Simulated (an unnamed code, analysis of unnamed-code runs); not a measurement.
# H_i (bond centre, by Cl) (+1) in a 56-atom cell of Li2ZnCl4 (Fd-3m), part 2 of 3

One charge state (+1) of a hydrogen interstitial in Li2ZnCl4 (Fd-3m), run in a cell of 56 host atoms with 1 H put in.

unnamed code; plane-wave PAW DFT, PBEsol; relaxation and single points of a defect supercell at fixed charge in a uniform background.

So far: Set-up; Geometry, PBEsol.

### Step 2. Geometry, PBEsol (continued)

Level of this step: plane-wave PAW DFT, PBEsol; relaxation of all atoms of a defect supercell at fixed charge in a uniform background; PAW set soft_1 (unnamed code).

The steps of the relaxation (22 of 24):

| step | energy less that of the first step (eV) | largest force component (eV/Å) |
| --- | --- | --- |
| 1 | 0.0000 | 10.0497 |
| 2 | -2.6799 | 5.2785 |
| 3 | -4.1317 | 2.2693 |
| 4 | -4.7520 | 1.0578 |
| 5 | -5.0692 | 0.5658 |
| 6 | -5.2354 | 0.3227 |
| 8 | -5.3883 | 0.1116 |
| 9 | -5.4255 | 0.0985 |
| 10 | -5.4571 | 0.4814 |
| 11 | -5.4992 | 0.4289 |
| 12 | -5.5425 | 0.3705 |
| 13 | -5.5803 | 0.2047 |
| 14 | -5.5718 | 0.1999 |
| 15 | -5.5966 | 0.0389 |
| 16 | -5.6000 | 0.0330 |
| 17 | -5.5995 | 0.0737 |
| 19 | -5.6018 | 0.0198 |
| 20 | -5.6021 | 0.0175 |
| 21 | -5.6022 | 0.0066 |
| 22 | -5.6022 | 0.0066 |
| 23 | -5.6023 | 0.0084 |
| 24 | -5.6024 | 0.0064 |

Relaxation steps 14, 17 were tried and not accepted.

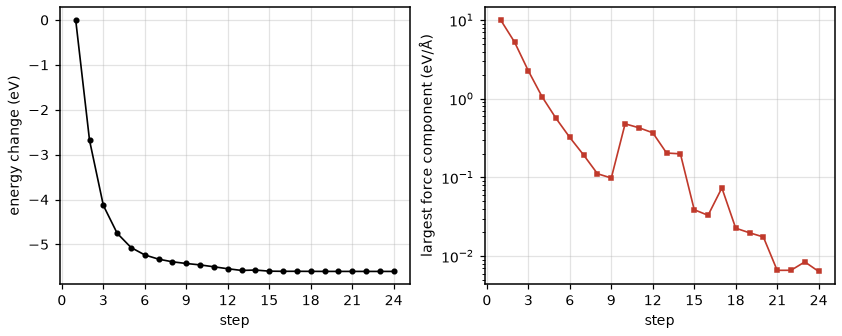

Energy and largest force along the relaxation.

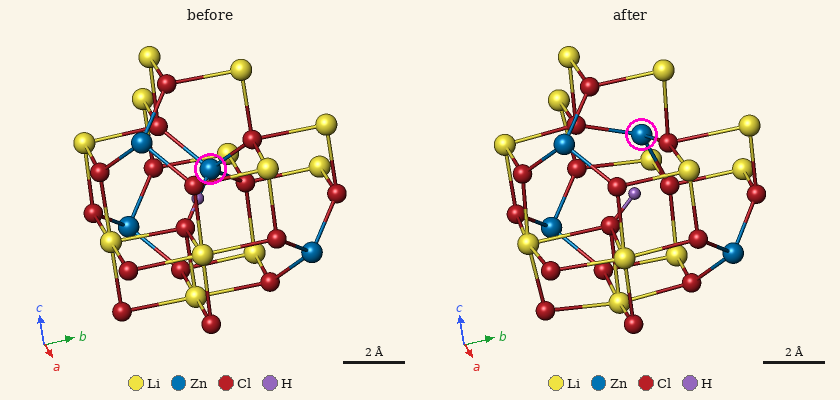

Before and after: the atoms that start within 5 Å of the centre. Zn22, which moves most, is ringed if it is among them.

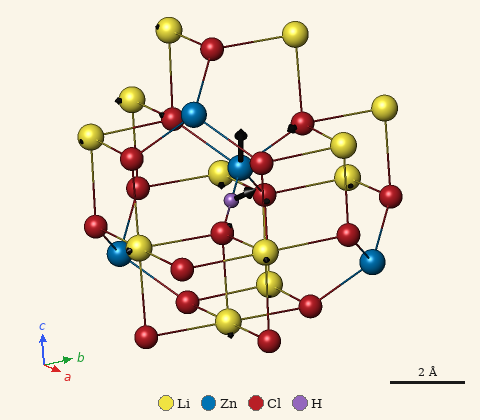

Displacements in the relaxation from the typed sites near the centre, scaled, the mean shift taken out; the longest in the cell stands for 1.49 Å.

The atoms that moved most (Å, from the sites as typed, ahead of the random displacement, the mean shift of all atoms taken out):

| atom | dx | dy | dz | length |
| --- | --- | --- | --- | --- |
| Zn22 | -1.172 | 0.654 | 0.655 | 1.493 |
| H57 | 0.696 | 0.386 | 0.389 | 0.886 |
| Cl32 | 0.396 | 0.010 | 0.011 | 0.397 |
| Cl34 | -0.276 | -0.174 | -0.173 | 0.369 |
| Zn17 | 0.080 | 0.186 | 0.187 | 0.276 |
| Li4 | -0.045 | 0.012 | -0.217 | 0.222 |
| Li8 | -0.045 | -0.216 | 0.012 | 0.221 |
| Li6 | 0.052 | 0.000 | -0.199 | 0.206 |

The largest force component ends at 0.0064 eV/Å, within the tolerance of 0.01 eV/Å. The energy fell by 5.60 eV, counted from the randomly displaced start.

Neighbours of H57 at the end:

| atom | distance (Å) |
| --- | --- |
| Cl26 | 1.352 |
| Cl34 | 2.017 |
| Zn22 | 2.842 |
| Li12 | 3.024 |
| Cl48 | 3.095 |
| Cl44 | 3.098 |
| Li16 | 3.284 |
| Cl54 | 3.411 |
| Cl50 | 3.413 |

### Step 3. Levels and charges at this geometry

This run also reports how far each state near the gap is spread.

The input, qp1.point/input.yaml:

```yaml
crystal:
  checkpoint: "../qp1.relax_smeared.run"
  host: checkpoint
total_charge: 1
basis:
  ecutwfc: 420
  xc_grid: 2
hamiltonian:
  xc: pbesol
  pseudopotentials: { kind: paw, paw: { folder: soft_1 }, xc_functional: pbe }
kpoints:
  mp_grid: { grid: [1, 1, 1] }
scf:
  occupations: { method: fermi_dirac, width: 0.01 }
  max_iter: 100
output:
  forces: true
  eigenvalues: true
  charged_corrections:
    epsilon: 3.24
    static_epsilon: 8.04
    defect_position: [0.314138, 0.685862, 0.685862]
  eigenstates: { localisation: true }
  populations: true
  band_densities: [{ bands: [v1, v1] }, { bands: [c1, c1] }]
  write_density: true
  write_potential: true
  volumetric_format: npy
  elf: true
checkpoint:
  read: "../qp1.relax_smeared.run"
  write: "../qp1.point.run"
  compress: false
  write_wavefunctions: false
  write_every: 100000
```

The run is started by

```sh
$ dft run input.yaml --threads 4 --pin off --max-ram 7536MiB --backend cpu --events-out ev --progress --plain --runs-dir out
```

Numbers of over 12 decimals in the logs are rounded to 6 here.

The log of the run:

```text
[...]
crystal.checkpoint: the structure is that of <dir>, a `relax` run, at its step 24: its result, under pbesol at a charge of 1 e; 57 atoms read, 0 with a starting moment; crystal.structure_sha256 for this input is
[...]
Crystal: 57 atoms, lattice volume = 1071.315 Å³
Basis set: ecut = 420 eV, 20863 PW (Γ), exchange–correlation on 144×144×144 points (8 copies of the dense FFT grid, shifted against one another)
Bands: 241, of which v1, the nominal top of the filled ones, is band 184 counted from 1 (183 counted from 0)
Symmetry: 1 space group operations
[...]
k-points: 1
[...]
Stability of the state it starts from, as read at its close in the unpolarized treatment: not read negative (Ritz values of 1 − χ₀K, real part plus size of imaginary part, from 1.1 to 1.3, by its mixing steps under no symmetry)
[...]
SCF iter   1: F=—  HF=-63545.345569 eV  |F-HF|=—  |Δ(HF+E_count)|=         —  Δρ=1.06e-6  dr2=1.30e-8  ethr=1.12e-11  ⟨swp⟩=5.0  Hψ=591  notcnv=0
[...]
SCF iter   2: F=-63545.345569 eV  HF=-63545.345569 eV  |F-HF|=5.57e-9  |Δ(HF+E_count)|=   8.37e-9  Δρ=6.62e-7  dr2=5.98e-9  ethr=3.54e-12  ⟨swp⟩=7.0  Hψ=1252  notcnv=0
SCF 1 converged in 2 iterations: F = -63545.345569 eV  dr2 = 5.98e-9
[...]
SCF converged after 2 iterations
Free energy (F): -63545.345569 eV
[...]
Internal energy: -63545.345569 eV  (E = F + TS)
E sigma→0 (E₀):  -63545.345569 eV
Fermi energy:    4.287716 eV
[...]
--- Forces (eV/Å), atoms counted from 1 ---
  atom   1  Li    -0.00020766    -0.00059409    -0.00069824
  atom   2  Li    -0.00045955     0.00022607     0.00011610
  [... 3 atoms left out ...]
  atom   6  Li    -0.00034212    -0.00044508    -0.00005291
  [... 5 atoms left out ...]
  atom  12  Li    -0.00044221    -0.00007664     0.00013720
  [... 9 atoms left out ...]
  atom  22  Zn     0.00005173     0.00251214     0.00430981
  [... 3 atoms left out ...]
  atom  26  Cl     0.00014278     0.00639078     0.00408726
  [... 7 atoms left out ...]
  atom  34  Cl    -0.00097671     0.00034904    -0.00073932
  [... 11 atoms left out ...]
  atom  46  Cl     0.00006195     0.00031839     0.00012018
  [... 3 atoms left out ...]
  atom  50  Cl    -0.00001644    -0.00064048    -0.00233515
  [... 3 atoms left out ...]
  atom  54  Cl     0.00023831     0.00043071    -0.00221990
  [... 2 atoms left out ...]
  atom  57  H     -0.00142021    -0.00560762    -0.00626264
  max |Σ_I F_I| component: 3.79e-5 eV/Å
--- Charged-cell corrections in eV (Makov–Payne, q = +1.000 e, ε = 3.240 of the electrons, 8.040 with the ions) ---
[...]
E_corr1          = +0.616182  (monopole, q²α_M/2εL)
  F Makov-Payne    = n/a  (the rows are of the electrons' constant alone; dft place-levels tells what screens the charge)
[...]
--- Band table (eV) ---
[...]
--- Löwdin populations: 57 sites ---
  site symbol       q [e]
     0     Li      2.3441
     1     Li      2.3462
  [... 3 atoms left out ...]
     5     Li      2.3440
  [... 5 atoms left out ...]
    11     Li      2.3454
  [... 9 atoms left out ...]
    21     Zn     10.6267
  [... 3 atoms left out ...]
    25     Cl      7.2001
  [... 7 atoms left out ...]
    33     Cl      7.5132
  [... 11 atoms left out ...]
    45     Cl      7.5925
  [... 3 atoms left out ...]
    49     Cl      7.5803
  [... 3 atoms left out ...]
    53     Cl      7.5803
  [... 2 atoms left out ...]
    56      H      0.7608
  spilling = 0.006628 (of n_electrons = 368.000000)
--- Band densities, each state counted as filled ---
  window                                       electrons  max residual (eV)  cut levels
  bands: [v1, v1]                               2.000000            8.5e-10           0
  bands: [c1, c1]                               2.000000             1.9e-5           0
```

It took 9.6 s on 4 threads of Arm Neoverse N1, shared host; peak memory 1.1 GiB; 34 s of CPU time.

States next to the filling edge at the first k-point, on the run's own zero (eigenstates.tsv). The participation number counts the atoms that a state is spread over, of 57; bands count from 0.

| spin | band | energy (eV) | occupation | participation | largest share on | share |
| --- | --- | --- | --- | --- | --- | --- |
| both | 178 | 1.987 | 2.00 | 20.2 | Cl25 | 0.08 |
| both | 179 | 2.019 | 2.00 | 17.7 | Cl36 | 0.08 |
| both | 180 | 2.030 | 2.00 | 13.5 | Cl31 | 0.16 |
| both | 181 | 2.153 | 2.00 | 35.4 | Cl51 | 0.04 |
| both | 182 | 2.179 | 2.00 | 34.2 | Cl33 | 0.05 |
| both | 183 | 2.193 | 2.00 | 35.3 | Cl31 | 0.05 |
| both | 184 | 6.380 | 0.00 | 33.5 | Zn22 | 0.07 |
| both | 185 | 6.590 | 0.00 | 33.9 | Zn21 | 0.07 |
| both | 186 | 7.234 | 0.00 | 8.3 | Zn22 | 0.31 |
| both | 187 | 8.010 | 0.00 | 8.7 | Zn17 | 0.29 |
| both | 188 | 8.078 | 0.00 | 17.7 | Zn21 | 0.15 |

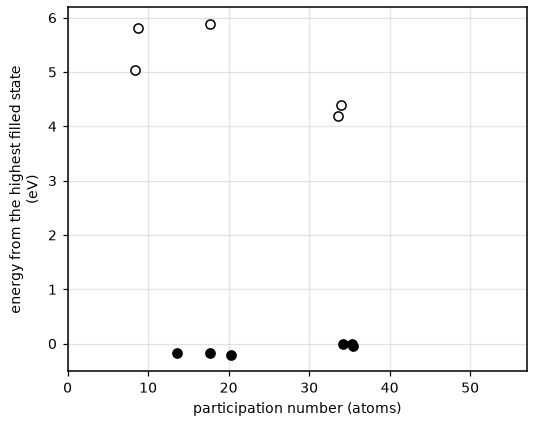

States next to the filling edge at the first k-point: energy against spread. Filled marks are occupied, open marks empty.

Under PBEsol at the zone centre alone, the highest filled state is spread over 35 of 57 atoms, and the lowest empty one, 4.19 eV above it, is spread over 34 of 57 atoms.

Löwdin populations of the atoms near the centre, and their excess over far atoms of the same element, which can also hold differences between inequivalent host sites (the log counts sites from 0):

| atom | distance from the centre (Å) | electrons | excess |
| --- | --- | --- | --- |
| H57 | 0.88 | 0.761 | - |
| Cl26 | 1.07 | 7.200 | -0.391 |
| Cl34 | 2.57 | 7.513 | -0.078 |
| Zn22 | 2.60 | 10.627 | 0.022 |
| Cl50 | 3.00 | 7.580 | -0.011 |
| Cl54 | 3.00 | 7.580 | -0.011 |
| Li12 | 3.45 | 2.345 | -0.001 |
| Li1 | 3.50 | 2.344 | -0.003 |

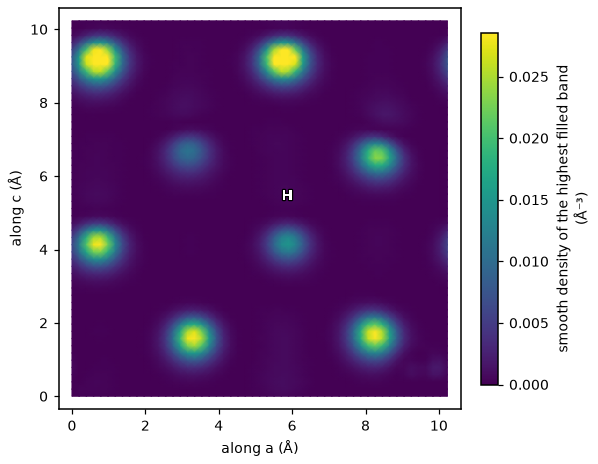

Smooth density of the highest filled band in the ac plane at fractional y = 0.686, through the centre, with atoms of H within 0.45 Å of it.

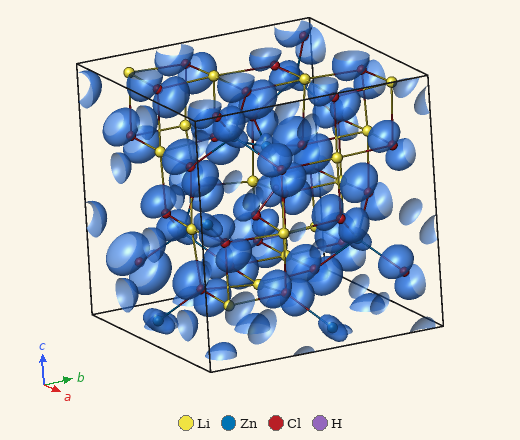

Surface of smooth density of the highest filled band = 0.0055 Å⁻³, which holds about 70 % of the integral of its size.

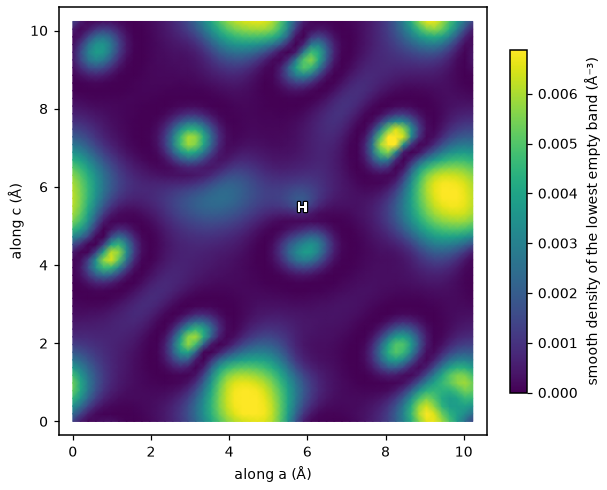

Smooth density of the lowest empty band in the ac plane at fractional y = 0.686, through the centre, with atoms of H within 0.45 Å of it.

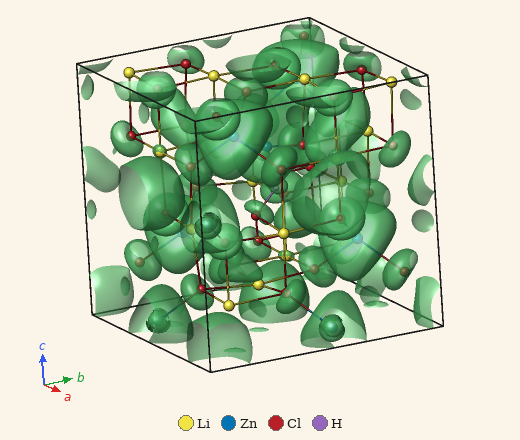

Surface of smooth density of the lowest empty band = 0.0029 Å⁻³, which holds about 70 % of the integral of its size.

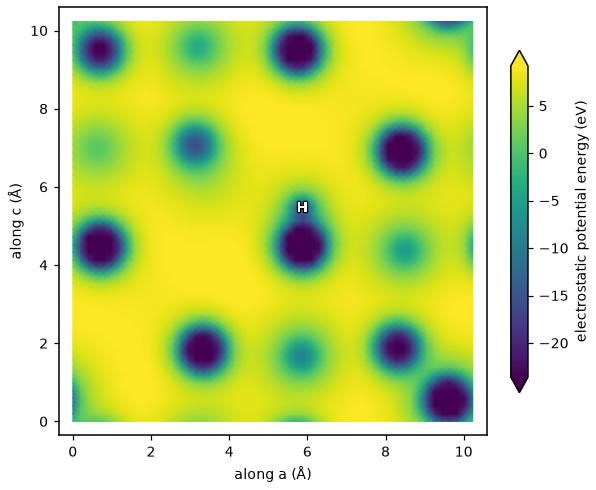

Electrostatic potential energy in the ac plane at fractional y = 0.686, through the centre, with atoms of H within 0.45 Å of it. With pseudopotentials it is smooth inside the atoms' cores, unlike the true potential.

(Continued in part 3 of 3.)

[Logs are printed without paths, hosts, clocks, repeated set-up lines and the standing remarks that a program may print on its own settings, such as how far it seeks lower states.]

[Hosts, paths, dates, database ids (printed as entryN), source tags and the programs' standing remarks are cut or masked in the printed files.]

[A defect's name tells the site on which it was built; relaxed atoms can leave that site.]

[For some hosts the program warned that the k-mesh of the response run may be too coarse for force constants and the static dielectric constant; such warnings are not shown here.]
